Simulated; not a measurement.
# Geometry relaxation, with input and output: ScAl₃ (part 1 of 2)

- system: ScAl₃ (I4/mmm, 4 atoms in the cell)
- method: DFT LDA, scalar-relativistic, plane waves, PAW, no spin polarisation

The structure derives from a Materials Project entry. It belongs to a series of runs on one base structure; here: relaxed at 18 GPa.

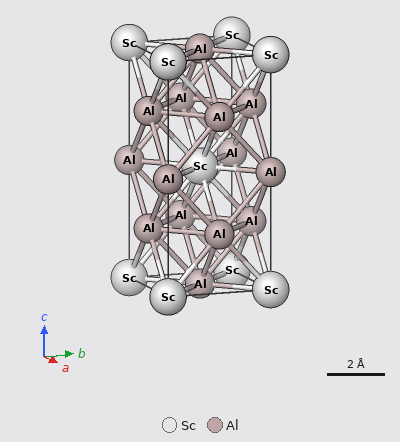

**Figure 1.** The starting structure (ball-and-stick view of the cell 2 times as large as that of the calculation, set on its symmetry axes, seen slightly off an axis).

### Input file
```yaml
crystal:
  lattice:
    - [-1.9358471376, 1.9358471376, 4.224751959]
    - [1.9358471376, -1.9358471376, 4.224751959]
    - [1.9358471376, 1.9358471376, -4.224751959]
  atoms:
    - { symbol: Sc, position: [0.0, 0.0, 0.0] }
    - { symbol: Al, position: [0.75, 0.25, 0.5] }
    - { symbol: Al, position: [0.25, 0.75, 0.5] }
    - { symbol: Al, position: [0.5, 0.5, 0.0] }
basis:
  ecutwfc: 420
kpoints:
  mp_grid: { grid: [16, 16, 16] }
hamiltonian:
  xc: lda
scf:
  occupations: { method: fermi_dirac, width: 0.15 }
output:
  forces: true
  stress: true
  eigenvalues: true
relax:
  adjacent_minimum: "off"
  f_tol: 0.001
  max_steps: 60
  cell: { stress_tol: 0.02, p_target: 18.0 }
```

Command:
```bash
dft run input.yaml --threads 1 --pin off --max-ram 3072MiB --backend cpu --events-out ev --progress --plain --runs-dir out
```

### The program's output
```
band count auto-derived: 15 (N_el = 20.0; filled up to band 10; 14 by the electrons, moments and atoms)
Engine: dft, x86_64-unknown-linux-gnu
Pseudopotentials: kind: paw
Pseudopotential: Sc, paw, valence charge 11, recommended cutoff 420 eV (normal), Sc.paw
Pseudopotential: Al, paw, valence charge 3, recommended cutoff 420 eV (normal), Al.paw
Functional definition: SPW92
  exchange = slater_x
  correlation = pw_c
Crystal: 4 atoms, lattice volume = 63.329 Å³
Basis set: ecut = 420 eV, 1251 PW (Γ)
Bands: 15, of which v1, the nominal top of the filled ones, is band 10 counted from 1 (9 counted from 0)
Symmetry: 16 space group operations
Space group: I4/mmm (ITA 139), of the structure as read, at distance tolerance 4.0e-5 Å
k-points: 349 of 4096
Non-local potential: Sc, projectors of the file, l = 0: 3, l = 1: 2, l = 2: 3, l = 3: 1
Non-local potential: Al, projectors of the file, l = 0: 2, l = 1: 2, l = 2: 1
PAW form: soft (Blöchl's): semilocal exchange-correlation on the pseudo side does not see the compensation charge
PAW frozen core: Sc, regenerated for the run's functional, and the local potential with it (the file was generated under x = pbe(κ = 0.804, μ = 0.2195149727645171), c = pbe(β = 0.06672455060314922))
PAW frozen core: Al, regenerated for the run's functional, and the local potential with it (the file was generated under x = pbe(κ = 0.804, μ = 0.2195149727645171), c = pbe(β = 0.06672455060314922))
PAW one-centre angular grid: Sc, 590 points (default); XC on 64 Gauss nodes
PAW one-centre angular grid: Al, 110 points (default); XC on 64 Gauss nodes
Initial density: superposition of atomic densities (neutral atoms: chi_scale 0, normalization atom), corrected by the library's trained network
Initial wavefunctions: pseudopotential atomic-orbital guess
Functional: x = slater, c = lda
SCF iter   1: F=—  HF=-3629.216331 eV  |F-HF|=—  |Δ(HF+E_count)|=         —  Δρ=4.66e-3  dr2=1.50e-2  ethr=1.77e-3  ⟨swp⟩=5.3  Hψ=30489  notcnv=0
preconditioner: auto → Kerker (q_TF=auto, 2.251 Å⁻¹)  [metal: Δε(μ)=0.006 eV  Ē_g=6.059 eV  σ=0.150 eV  W_gap=0.01  n_scr=10 (ndim 8)  ℏωp=16.2 eV  f_vac=0.000  D(μ)=2.04/eV (n_scr^D=14)]
SCF iter   2: F=—  HF=-3629.212916 eV  |F-HF|=—  |Δ(HF+E_count)|=   3.42e-3  Δρ=2.49e-3  dr2=4.87e-3  ethr=7.51e-5  ⟨swp⟩=1.0  Hψ=8027  notcnv=0
SCF iter   3: F=—  HF=-3629.211591 eV  |F-HF|=—  |Δ(HF+E_count)|=   1.33e-3  Δρ=7.55e-4  dr2=4.38e-4  ethr=2.44e-5  ⟨swp⟩=2.1  Hψ=7043  notcnv=0
SCF iter   4: F=—  HF=-3629.211435 eV  |F-HF|=—  |Δ(HF+E_count)|=   1.56e-4  Δρ=1.31e-4  dr2=1.06e-5  ethr=2.19e-6  ⟨swp⟩=2.6  Hψ=8230  notcnv=0
SCF iter   5: F=—  HF=-3629.211431 eV  |F-HF|=—  |Δ(HF+E_count)|=   3.82e-6  Δρ=2.33e-5  dr2=4.00e-7  ethr=5.31e-8  ⟨swp⟩=2.5  Hψ=7363  notcnv=0
SCF iter   6: F=-3629.211431 eV  HF=-3629.211431 eV  |F-HF|=4.59e-9  |Δ(HF+E_count)|=   6.34e-8  Δρ=3.10e-6  dr2=8.10e-9  ethr=5.00e-10  ⟨swp⟩=5.0  Hψ=22905  notcnv=0
SCF 1 converged in 6 iterations: F = -3629.211431 eV  dr2 = 8.10e-9
  greatest PAW one-centre occupation: 0.998 electrons in one spin orbital (limit 2), on the Sc atom at site 0 (counted from 0), in its partial waves of l = 0
relax step   1: F+E_penalty+E_count = -3629.21143113 eV  Δ(F+E_penalty+E_count) = +0.000e0 eV  max|allowed force component| = 6.939e-18 eV/Å  Δτ_max = 0.0000 Å  P = +6.998 GPa  Ω = 63.329 Å³  (6 SCF iters, dr2 threshold 1.00e-7 eV, accepted)
Crystal: 4 atoms, lattice volume = 55.817 Å³
Basis set: ecut = 420 eV, 1049 PW (Γ)
Initial density: handed on by an earlier stage of this run
Initial wavefunctions: those handed on with the density
iter 1 solved again at ethr=1.80e-4 eV; its pass at ethr=3.10e-3 eV (dr2=3.61e-2 eV) is discarded
SCF iter   1: F=—  HF=-3628.499660 eV  |F-HF|=—  |Δ(HF+E_count)|=         —  Δρ=5.59e-3  dr2=3.61e-2  ethr=1.80e-4  ⟨swp⟩=1.0  Hψ=36947  notcnv=0
preconditioner: auto → Kerker (q_TF=auto, 2.299 Å⁻¹)  [metal: Δε(μ)=0.012 eV  Ē_g=6.487 eV  σ=0.150 eV  W_gap=0.02  n_scr=10 (ndim 8)  ℏωp=17.2 eV  f_vac=0.000  D(μ)=2.03/eV (n_scr^D=14)]
SCF iter   2: F=—  HF=-3628.488488 eV  |F-HF|=—  |Δ(HF+E_count)|=   1.12e-2  Δρ=2.78e-3  dr2=7.74e-3  ethr=1.80e-4  ⟨swp⟩=2.2  Hψ=7173  notcnv=0
SCF iter   3: F=—  HF=-3628.484153 eV  |F-HF|=—  |Δ(HF+E_count)|=   4.33e-3  Δρ=1.01e-3  dr2=9.58e-4  ethr=3.87e-5  ⟨swp⟩=1.9  Hψ=6983  notcnv=0
SCF iter   4: F=—  HF=-3628.483769 eV  |F-HF|=—  |Δ(HF+E_count)|=   3.84e-4  Δρ=2.50e-4  dr2=3.57e-5  ethr=4.79e-6  ⟨swp⟩=2.3  Hψ=7085  notcnv=0
SCF iter   5: F=—  HF=-3628.483753 eV  |F-HF|=—  |Δ(HF+E_count)|=   1.60e-5  Δρ=2.22e-5  dr2=2.06e-7  ethr=2.00e-9  ⟨swp⟩=4.1  Hψ=26871  notcnv=0
SCF iter   6: F=-3628.483753 eV  HF=-3628.483753 eV  |F-HF|=1.13e-8  |Δ(HF+E_count)|=   2.67e-8  Δρ=4.75e-6  dr2=1.36e-8  ethr=1.03e-9  ⟨swp⟩=2.1  Hψ=15621  notcnv=0
SCF 2 converged in 6 iterations: F = -3628.483753 eV  dr2 = 1.36e-8
relax step   2: F+E_penalty+E_count = -3628.48375294 eV  Δ(F+E_penalty+E_count) = +7.277e-1 eV  max|allowed force component| = 1.041e-17 eV/Å  Δτ_max = 0.0000 Å  P = +25.887 GPa  Ω = 55.817 Å³  energy of the carried Pulay correction = +2.884e-3 eV  (6 SCF iters, dr2 threshold 4.00e-7 eV, accepted)
Crystal: 4 atoms, lattice volume = 58.735 Å³
Basis set: ecut = 420 eV, 1145 PW (Γ)
iter 1 solved again at ethr=3.64e-5 eV; its pass at ethr=3.10e-3 eV (dr2=7.29e-3 eV) is discarded
SCF iter   1: F=—  HF=-3628.876572 eV  |F-HF|=—  |Δ(HF+E_count)|=         —  Δρ=2.44e-3  dr2=7.29e-3  ethr=3.64e-5  ⟨swp⟩=1.0  Hψ=36575  notcnv=0
preconditioner: auto → Kerker (q_TF=auto, 2.280 Å⁻¹)  [metal: Δε(μ)=0.005 eV  Ē_g=6.356 eV  σ=0.150 eV  W_gap=0.01  n_scr=10 (ndim 8)  ℏωp=16.8 eV  f_vac=0.000  D(μ)=1.99/eV (n_scr^D=14)]
SCF iter   2: F=—  HF=-3628.874433 eV  |F-HF|=—  |Δ(HF+E_count)|=   2.14e-3  Δρ=1.20e-3  dr2=1.54e-3  ethr=3.64e-5  ⟨swp⟩=2.0  Hψ=5957  notcnv=0
SCF iter   3: F=—  HF=-3628.873613 eV  |F-HF|=—  |Δ(HF+E_count)|=   8.20e-4  Δρ=4.35e-4  dr2=1.82e-4  ethr=7.69e-6  ⟨swp⟩=1.8  Hψ=6751  notcnv=0
SCF iter   4: F=—  HF=-3628.873537 eV  |F-HF|=—  |Δ(HF+E_count)|=   7.60e-5  Δρ=1.02e-4  dr2=6.48e-6  ethr=9.12e-7  ⟨swp⟩=2.2  Hψ=7020  notcnv=0
SCF iter   5: F=-3628.873534 eV  HF=-3628.873534 eV  |F-HF|=8.02e-9  |Δ(HF+E_count)|=   2.93e-6  Δρ=9.58e-6  dr2=3.79e-8  ethr=2.00e-9  ⟨swp⟩=2.6  Hψ=20338  notcnv=0
SCF 3 converged in 5 iterations: F = -3628.873534 eV  dr2 = 3.79e-8
relax step   3: F+E_penalty+E_count = -3628.87353433 eV  Δ(F+E_penalty+E_count) = -3.898e-1 eV  max|allowed force component| = 5.204e-18 eV/Å  Δτ_max = 0.0000 Å  P = +17.277 GPa  Ω = 58.735 Å³  energy of the carried Pulay correction = +1.721e-3 eV  (5 SCF iters, dr2 threshold 4.00e-7 eV, accepted)
Crystal: 4 atoms, lattice volume = 58.471 Å³
iter 1 solved again at ethr=2.68e-7 eV; its pass at ethr=3.10e-3 eV (dr2=5.36e-5 eV) is discarded
SCF iter   1: F=—  HF=-3628.844597 eV  |F-HF|=—  |Δ(HF+E_count)|=         —  Δρ=2.07e-4  dr2=5.70e-5  ethr=2.68e-7  ⟨swp⟩=2.0  Hψ=32359  notcnv=0
preconditioner: auto → Kerker (q_TF=auto, 2.282 Å⁻¹)  [metal: Δε(μ)=0.003 eV  Ē_g=6.353 eV  σ=0.150 eV  W_gap=0.00  n_scr=10 (ndim 8)  ℏωp=16.8 eV  f_vac=0.000  D(μ)=2.01/eV (n_scr^D=14)]
SCF iter   2: F=—  HF=-3628.844580 eV  |F-HF|=—  |Δ(HF+E_count)|=   1.65e-5  Δρ=1.01e-4  dr2=1.17e-5  ethr=2.68e-7  ⟨swp⟩=2.1  Hψ=6129  notcnv=0
SCF iter   3: F=—  HF=-3628.844574 eV  |F-HF|=—  |Δ(HF+E_count)|=   6.22e-6  Δρ=3.76e-5  dr2=1.53e-6  ethr=5.86e-8  ⟨swp⟩=2.0  Hψ=6999  notcnv=0
SCF iter   4: F=-3628.844573 eV  HF=-3628.844573 eV  |F-HF|=3.56e-8  |Δ(HF+E_count)|=   5.99e-7  Δρ=9.25e-6  dr2=5.29e-8  ethr=2.00e-9  ⟨swp⟩=5.0  Hψ=22333  notcnv=0
SCF 4 converged in 4 iterations: F = -3628.844573 eV  dr2 = 5.29e-8
relax step   4: F+E_penalty+E_count = -3628.84457333 eV  Δ(F+E_penalty+E_count) = +2.896e-2 eV  max|allowed force component| = 5.204e-18 eV/Å  Δτ_max = 0.0000 Å  P = +17.985 GPa  Ω = 58.471 Å³  energy of the carried Pulay correction = +1.824e-3 eV  (4 SCF iters, dr2 threshold 4.00e-7 eV, accepted)
Crystal: 4 atoms, lattice volume = 58.465 Å³
iter 1 solved again at ethr=3.46e-10 eV; its pass at ethr=3.10e-3 eV (dr2=6.91e-8 eV) is discarded
SCF iter   1: F=—  HF=-3628.843940 eV  |F-HF|=—  |Δ(HF+E_count)|=         —  Δρ=1.10e-5  dr2=7.18e-8  ethr=3.46e-10  ⟨swp⟩=2.0  Hψ=32286  notcnv=0
preconditioner: auto → Kerker (q_TF=auto, 2.282 Å⁻¹)  [metal: Δε(μ)=0.002 eV  Ē_g=6.355 eV  σ=0.150 eV  W_gap=0.00  n_scr=10 (ndim 8)  ℏωp=16.8 eV  f_vac=0.000  D(μ)=2.01/eV (n_scr^D=14)]
SCF iter   2: F=—  HF=-3628.843940 eV  |F-HF|=—  |Δ(HF+E_count)|=   2.02e-8  Δρ=7.08e-6  dr2=3.05e-8  ethr=3.46e-10  ⟨swp⟩=1.0  Hψ=5235  notcnv=0
SCF iter   3: F=-3628.843940 eV  HF=-3628.843940 eV  |F-HF|=1.93e-10  |Δ(HF+E_count)|=   1.53e-8  Δρ=6.12e-7  dr2=2.06e-10  ethr=6.06e-12  ⟨swp⟩=2.1  Hψ=17676  notcnv=0
SCF 5 converged in 3 iterations: F = -3628.843940 eV  dr2 = 2.06e-10
relax step   5: F+E_penalty+E_count = -3628.84393971 eV  Δ(F+E_penalty+E_count) = +6.336e-4 eV  max|allowed force component| = 3.036e-18 eV/Å  Δτ_max = 0.0000 Å  P = +18.000 GPa  Ω = 58.465 Å³  energy of the carried Pulay correction = +1.826e-3 eV  (3 SCF iters, dr2 threshold 1.21e-9 eV, accepted)
Initial wavefunctions: pseudopotential atomic-orbital guess (no wavefunctions were taken with the density)
iter 1 solved again at ethr=4.36e-8 eV; its pass at ethr=3.10e-3 eV (dr2=8.72e-6 eV) is discarded
SCF iter   1: F=—  HF=-3628.842826 eV  |F-HF|=—  |Δ(HF+E_count)|=         —  Δρ=5.27e-5  dr2=1.58e-7  ethr=4.36e-8  ⟨swp⟩=2.4  Hψ=43075  notcnv=0
SCF iter   2: F=—  HF=-3628.842827 eV  |F-HF|=—  |Δ(HF+E_count)|=   4.55e-7  Δρ=2.77e-5  dr2=4.14e-8  ethr=7.89e-10  ⟨swp⟩=1.2  Hψ=5514  notcnv=0
SCF iter   3: F=—  HF=-3628.842827 eV  |F-HF|=—  |Δ(HF+E_count)|=   1.95e-7  Δρ=1.69e-6  dr2=5.14e-10  ethr=2.07e-10  ⟨swp⟩=2.7  Hψ=7547  notcnv=0
SCF iter   4: F=—  HF=-3628.842827 eV  |F-HF|=—  |Δ(HF+E_count)|=  3.62e-10  Δρ=3.68e-7  dr2=4.82e-11  ethr=2.57e-12  ⟨swp⟩=2.0  Hψ=8681  notcnv=0
SCF iter   5: F=-3628.842827 eV  HF=-3628.842827 eV  |F-HF|=1.36e-12  |Δ(HF+E_count)|=  2.27e-12  Δρ=6.68e-8  dr2=1.83e-12  ethr=1.00e-12  ⟨swp⟩=4.3  Hψ=17455  notcnv=0
SCF 6 converged in 5 iterations: F = -3628.842827 eV  dr2 = 1.83e-12
relax step   6: F+E_penalty+E_count = -3628.84282680 eV  Δ(F+E_penalty+E_count) = +1.113e-3 eV  max|allowed force component| = 8.240e-18 eV/Å  Δτ_max = 0.0000 Å  P = +17.955 GPa  Ω = 58.465 Å³  stress off target by 4.53e-2 GPa  SCF on the basis re-selected at this cell (its energy is not comparable with the rows above)  (5 SCF iters)
basis re-selected at this cell: Δ(F+E_penalty+E_count) = +1.113e-3 eV, ΔP = -0.045 GPa vs the last step (what re-selecting the basis moved, of the pressure what is left beyond the Pulay correction that the steps carried, after the strain that the cell walked since its last selection, with what the two solves' SCF thresholds leave and, on support functions, any second-order correction that the steps lacked; it is no measure of the basis error at this ecutwfc). This SCF's stress stands 4.53e-2 GPa from its target on what of the cell is left free (relax.cell.stress_tol is 2.00e-2 GPa) and its largest allowed force component is 8.24e-18 eV/Å (relax.f_tol is 1.00e-3 eV/Å): not within both, so this SCF does not close the relaxation
Crystal: 4 atoms, lattice volume = 58.449 Å³
iter 1 solved again at ethr=1.04e-9 eV; its pass at ethr=3.10e-3 eV (dr2=2.08e-7 eV) is discarded
SCF iter   1: F=—  HF=-3628.840983 eV  |F-HF|=—  |Δ(HF+E_count)|=         —  Δρ=1.32e-5  dr2=2.19e-7  ethr=1.04e-9  ⟨swp⟩=2.0  Hψ=32260  notcnv=0
preconditioner: auto → Kerker (q_TF=auto, 2.282 Å⁻¹)  [metal: Δε(μ)=0.002 eV  Ē_g=6.356 eV  σ=0.150 eV  W_gap=0.00  n_scr=10 (ndim 8)  ℏωp=16.8 eV  f_vac=0.000  D(μ)=2.01/eV (n_scr^D=14)]
SCF iter   2: F=—  HF=-3628.840983 eV  |F-HF|=—  |Δ(HF+E_count)|=   6.37e-8  Δρ=6.41e-6  dr2=4.51e-8  ethr=1.04e-9  ⟨swp⟩=2.1  Hψ=6129  notcnv=0
SCF iter   3: F=—  HF=-3628.840983 eV  |F-HF|=—  |Δ(HF+E_count)|=   2.43e-8  Δρ=2.41e-6  dr2=5.95e-9  ethr=2.26e-10  ⟨swp⟩=1.9  Hψ=6793  notcnv=0
SCF iter   4: F=-3628.840983 eV  HF=-3628.840983 eV  |F-HF|=1.42e-10  |Δ(HF+E_count)|=   2.40e-9  Δρ=5.83e-7  dr2=2.11e-10  ethr=2.56e-11  ⟨swp⟩=3.6  Hψ=13785  notcnv=0
SCF 7 converged in 4 iterations: F = -3628.840983 eV  dr2 = 2.11e-10
relax step   7: F+E_penalty+E_count = -3628.84098329 eV  Δ(F+E_penalty+E_count) = +1.844e-3 eV  max|allowed force component| = 5.204e-18 eV/Å  Δτ_max = 0.0000 Å  P = +17.999 GPa  Ω = 58.449 Å³  energy of the carried Pulay correction = +6.455e-6 eV  (4 SCF iters, dr2 threshold 5.12e-9 eV, accepted)
iter 1 solved again at ethr=4.00e-8 eV; its pass at ethr=3.10e-3 eV (dr2=8.00e-6 eV) is discarded
SCF iter   1: F=—  HF=-3628.840976 eV  |F-HF|=—  |Δ(HF+E_count)|=         —  Δρ=6.59e-7  dr2=2.23e-10  ethr=4.00e-8  ⟨swp⟩=2.4  Hψ=43077  notcnv=0
eigensolver tolerance schedule: the retry pair's looser diagonalisation over-reported the residual by 35869.01 of it (diagonalisation noise at 0.86 of the residual, at the tolerance the schedule requests for it); recorded, not acted on — ethr = c·dr2/N_el stays at c = 1.0e-1
SCF iter   2: F=—  HF=-3628.840976 eV  |F-HF|=—  |Δ(HF+E_count)|=   6.29e-8  Δρ=3.68e-7  dr2=6.68e-11  ethr=1.12e-12  ⟨swp⟩=2.6  Hψ=9384  notcnv=0
SCF iter   3: F=—  HF=-3628.840976 eV  |F-HF|=—  |Δ(HF+E_count)|=  3.00e-11  Δρ=1.09e-7  dr2=6.98e-12  ethr=1.00e-12  ⟨swp⟩=1.0  Hψ=5235  notcnv=0
SCF iter   4: F=-3628.840976 eV  HF=-3628.840976 eV  |F-HF|=9.09e-13  |Δ(HF+E_count)|=  1.36e-12  Δρ=2.03e-8  dr2=2.07e-13  ethr=1.00e-12  ⟨swp⟩=4.2  Hψ=18174  notcnv=0
SCF 8 converged in 4 iterations: F = -3628.840976 eV  dr2 = 2.07e-13
relax step   8: F+E_penalty+E_count = -3628.84097620 eV  Δ(F+E_penalty+E_count) = +7.098e-6 eV  max|allowed force component| = 1.301e-17 eV/Å  Δτ_max = 0.0000 Å  P = +17.999 GPa  Ω = 58.449 Å³  stress off target by 8.20e-4 GPa  SCF on the basis re-selected at this cell (its energy is not comparable with the rows above)  (4 SCF iters)
```

The LDA cell relaxation behind this (4 atoms in its input) took 5.2 min (wall time) on one thread of Intel Xeon at 2.5 GHz (Skylake/Cascade Lake), with a peak memory of 0.62 GiB. The host was shared with other jobs. The program was a development build.
